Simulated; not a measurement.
## A series of single points on Cs

System: Cs (1 atom in the cell).
Method: Kohn-Sham DFT of a periodic cell, SVWN5, all-electron LAPW, scalar-relativistic, spin-polarised.

The 7 runs differ only in the geometry, by an even scaling of the cell at fixed fractional positions. The structure derives from a Materials Project entry.

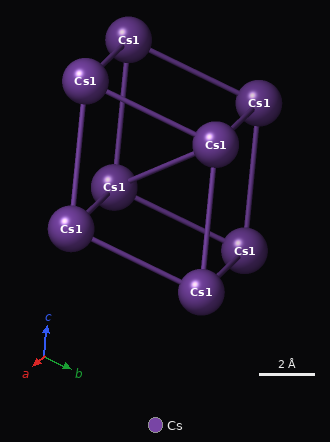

Figure 1. The structure of run 4 (ball-and-stick view of the cell of the calculation, seen slightly off an axis; atoms are numbered from 1 in the order of the input).

## Input of run 4
```yaml
crystal:
  lattice:
    - [-3.1284650614, 3.1284650614, 3.1284650614]
    - [3.1284650614, -3.1284650614, 3.1284650614]
    - [3.1284650614, 3.1284650614, -3.1284650614]
  atoms:
    - { symbol: Cs, position: [0.0, 0.0, 0.0], spin: 0.5 }
kpoints:
  mp_grid: { grid: [6, 6, 6] }
scf:
  occupations: { method: gaussian, width: 0.05 }
hamiltonian:
  xc: { exchange: slater, correlation: vwn5 }
  pseudopotentials: { kind: all_electron, lapw: { basis_error: 0.002 } }
magnetization:
  spin_polarized: true
output:
  forces: true
  stress: true
  eigenvalues: true
```

Command:
```bash
dft run input.yaml --threads 1 --pin off --max-ram 2560MiB --backend cpu --events-out ev --progress --plain --runs-dir out
```

Run 3 differs from it as follows:
```diff
-    - [-3.1284650614, 3.1284650614, 3.1284650614]
-    - [3.1284650614, -3.1284650614, 3.1284650614]
-    - [3.1284650614, 3.1284650614, -3.1284650614]
+    - [-3.1074680189, 3.1074680189, 3.1074680189]
+    - [3.1074680189, -3.1074680189, 3.1074680189]
+    - [3.1074680189, 3.1074680189, -3.1074680189]
```

## Results, with one run withheld

| run | volume per atom (Å³) | free energy per atom, from the lowest run given (meV) | pressure (GPa) |
| --- | --- | --- | --- |
| 1 | 115.128 | 0.00 | −0.33 |
| 2 | 117.578 | 5.31 | −0.36 |
| 3 | 120.027 | ? | ? |
| 4 | 122.477 | 16.91 | −0.40 |
| 5 | 124.926 | 23.14 | −0.41 |
| 6 | 127.376 | 29.62 | −0.43 |
| 7 | 129.825 | 36.28 | −0.44 |

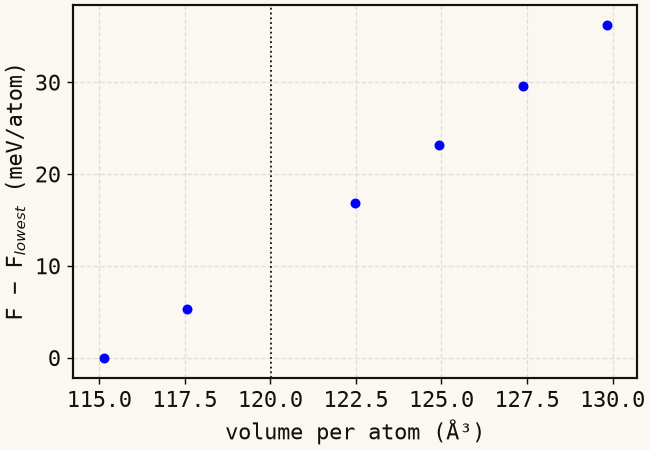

Figure 2. Free energy per atom of the runs given; the dotted line marks run 3.

What should run 3 give?

A cubic polynomial in V^(−2/3) (the Birch–Murnaghan form), fitted to the 6 runs given, misses them by at most 0.01 meV per atom. With x = V^(−2/3) − 0.04050 Å⁻², it reads F = 17.452 − 11360 x + 8.1032e+05 x² − 1.3841e+06 x³ (meV per atom). At run 3 it gives 10.95 meV per atom, and the run itself gives 10.95. The slope of the fit gives a pressure −dF/dV of −0.38 GPa there, and the run prints −0.38 GPa. The fit has no minimum inside this range.

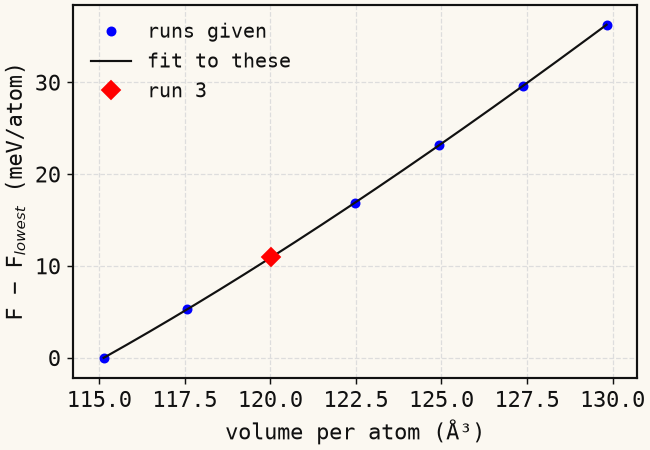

Figure 3. The fit and the withheld run.

## Output, shortened to warnings, some set-up lines, iterations and results (run 3)
```
Basis set: ecut = 38.883755890475236 eV, 55 PW (Γ), exchange–correlation at level 2
Symmetry: 48 space group operations
k-points: 16 of 216
Initial density: superposition of atomic densities (chi_scale 0.1, normalization cell)
[...]
SCF iter   1: F=—  HF=-211720.380685 eV  |F-HF|=—  |Δ(HF+E_count)|=         —  Δρ=9.85e-4 (↑9.85e-4 ↓9.03e-4)  dr2=1.63e-3  dr2_m=8.45e-4  M=0.291 μB ∫|m|=0.291 μB  β_m=0.30  …
SCF iter   2: F=—  HF=-211720.385030 eV  |F-HF|=—  |Δ(HF+E_count)|=   4.34e-3  Δρ=7.64e-4 (↑7.64e-4 ↓7.16e-4)  dr2=8.21e-4  dr2_m=5.34e-4  M=0.271 μB ∫|m|=0.271 μB  β_m=0.30  …
SCF iter   3: F=—  HF=-211720.388292 eV  |F-HF|=—  |Δ(HF+E_count)|=   3.26e-3  Δρ=5.08e-4 (↑5.08e-4 ↓4.96e-4)  dr2=5.17e-5  dr2_m=2.73e-4  M=0.269 μB ∫|m|=0.269 μB  β_m=0.10  …
SCF iter   4: F=—  HF=-211720.389989 eV  |F-HF|=—  |Δ(HF+E_count)|=   1.70e-3  Δρ=3.25e-4 (↑3.25e-4 ↓3.22e-4)  dr2=5.03e-6  dr2_m=1.15e-4  M=0.267 μB ∫|m|=0.267 μB  β_m=0.33  …
SCF iter   5: F=—  HF=-211720.391035 eV  |F-HF|=—  |Δ(HF+E_count)|=   1.05e-3  Δρ=1.25e-4 (↑1.25e-4 ↓1.23e-4)  dr2=2.15e-6  dr2_m=1.68e-5  M=0.259 μB ∫|m|=0.259 μB  β_m=0.58  …
SCF iter   6: F=—  HF=-211720.391280 eV  |F-HF|=—  |Δ(HF+E_count)|=   2.45e-4  Δρ=3.96e-5 (↑3.94e-5 ↓3.96e-5)  dr2=5.63e-8  dr2_m=1.71e-6  M=0.247 μB ∫|m|=0.247 μB  β_m=0.68  …
SCF iter   7: F=—  HF=-211720.391314 eV  |F-HF|=—  |Δ(HF+E_count)|=   3.42e-5  Δρ=1.25e-5 (↑1.25e-5 ↓1.24e-5)  dr2=4.93e-10  dr2_m=1.71e-7  M=0.241 μB ∫|m|=0.241 μB  β_m=0.81 …
SCF iter   8: F=—  HF=-211720.391318 eV  |F-HF|=—  |Δ(HF+E_count)|=   4.10e-6  Δρ=1.98e-6 (↑1.98e-6 ↓1.87e-6)  dr2=3.90e-10  dr2_m=4.05e-9  M=0.238 μB ∫|m|=0.238 μB  β_m=0.90 …
SCF iter   9: F=—  HF=-211720.391318 eV  |F-HF|=—  |Δ(HF+E_count)|=   9.07e-8  Δρ=6.70e-7 (↑6.68e-7 ↓6.70e-7)  dr2=9.96e-13  dr2_m=4.92e-10  M=0.237 μB ∫|m|=0.237 μB  …
SCF iter  10: F=—  HF=-211720.391318 eV  |F-HF|=—  |Δ(HF+E_count)|=   1.01e-8  Δρ=1.79e-7 (↑1.79e-7 ↓1.79e-7)  dr2=1.30e-13  dr2_m=3.52e-11  M=0.237 μB ∫|m|=0.237 μB  …
SCF iter  11: F=-211720.391318 eV  HF=-211720.391318 eV  |F-HF|=2.91e-11  |Δ(HF+E_count)|=  8.15e-10  Δρ=6.23e-9 (↑6.23e-9 ↓5.85e-9)  dr2=1.42e-15  dr2_m=4.00e-14  M=0.237 μB …
SCF 1 converged in 11 iterations: F = -211720.391318 eV  dr2 = 1.42e-15
SCF converged after 11 iterations
Magnetization: 0.2373 μB (9.6187 up, 9.3813 down)
Absolute magnetization: 0.2373 μB (∫|ρ↑−ρ↓|)
Spin contamination: 0.0000 ħ² per cell (⟨S²⟩ above its minimum at these occupations)
Per-site moments (μB) at R_I (Å): [(0.15597941911483204, 2.691146205713883)]
Free energy (F): -211720.391318 eV
Harris-Foulkes:  -211720.391318 eV  (|F-HF|=2.91e-11)
Internal energy: -211720.388887 eV  (E = F + TS)
E sigma→0 (E₀):  -211720.390103 eV
Entropy (-TS):   -0.002431 eV (-2.431 meV/atom)
Fermi energy:    2.846134 eV
--- Per-component energies (eV) ---
  E_band       = -770.393688
  E_kinetic    = 225016.368964
  E_xc         = -5072.540674
  E_electrostatic = -431664.217178  (all electrons and nuclei)
  E_smearing   = -0.002431  (= −TS)
  E_closure    = 0.000000  (closes the sum)
  E_atoms      = -211719.446268  (free atoms, spherical and without spin; not in F)
  Σ components = -211720.391318   (vs F -211720.391318, Δ=0.00e0)
  Basis errors (estimates in eV, not in F): energy 5.1e-4 per atom: plane waves 5.1e-4 (2.6e-4 summed), levels above the bands 0.0e0, relativity 7.7e-9, radial functions 4.0e-6, core shells 1.4e-9; eigenvalues (radial functions only) 3.2e-6; not estimated: angular momenta, meshes, grids; target …
--- Forces (eV/Å), atoms counted from 1 ---
  atom   1  Cs    -0.00000000     0.00000000     0.00000000
  max |Σ_I F_I| component: 3.70e-32 eV/Å
--- Stress (GPa, compression-positive) ---
       -0.378697       0.000000      -0.000000
        0.000000      -0.378697      -0.000000
       -0.000000      -0.000000      -0.378697
  P = ⅓ Tr σ = -0.3787 GPa (-3.787 kbar)
```

Cost: 7 timed runs behind this (SVWN5 single point) took 1.4 to 1.6 s of wall time each (median 1.5 s), on one thread of Intel Xeon 6975P-C (Granite Rapids). The hosts were shared, so the times are rough. The program was a development build.
